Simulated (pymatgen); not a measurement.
# RuP: X-ray and neutron lines compared

RuP, orthorhombic, space group Pnma (No. 62), with a = 5.533 Å, b = 3.185 Å and c = 6.131 Å (computed by DFT). Both patterns were computed from this one structure by kinematic theory, for Mo Kα₁ radiation (0.7093 Å) and neutrons of 2.52 Å (nuclear scattering alone). The axis Q = 4π sin θ/λ doesn’t depend on the wavelength, so lines of the same planes stand at the same place.

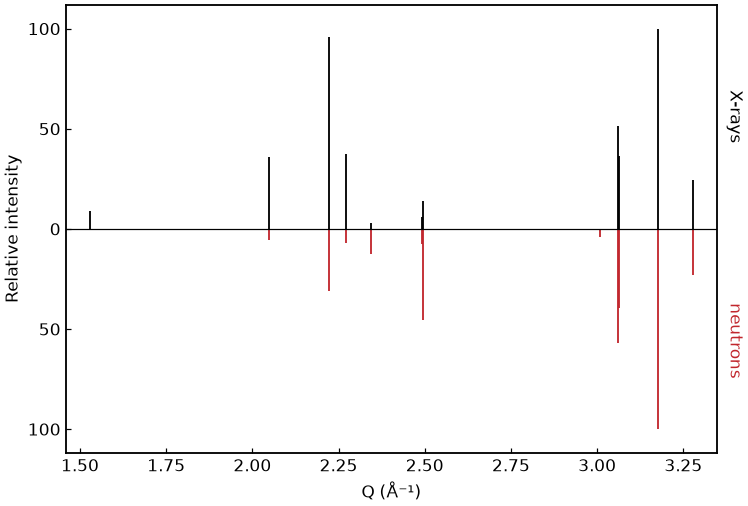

(211), at d = 1.977 Å, is the strongest line with both in the range shown. (111) goes from 14 % with X-rays to 46 % with neutrons. (011) goes from 96 % with X-rays to 31 % with neutrons. X-rays scatter from electrons, so Ru with 44 of them outweighs P with 15, and the atoms' scattering falls off towards high Q. Neutrons scatter from nuclei, without such a fall-off, and with scattering lengths that have nothing to do with the number of electrons: 7.0 fm for Ru and 5.1 fm for P. The X-ray pattern was computed with B factors of 1.2 to 1.8 Å², the neutron pattern with B factors of 0.7 to 0.9 Å². Both patterns are scaled to their strongest line in the range shown; lines under about 1 % are missing.

What the underlying runs cost (pymatgen, PRu), all on 1 thread of Arm Neoverse V2, shared host:

| run | wall time |
| --- | --- |
| X-ray powder pattern | 1.4 s |
| neutron powder pattern | 1.6 s |
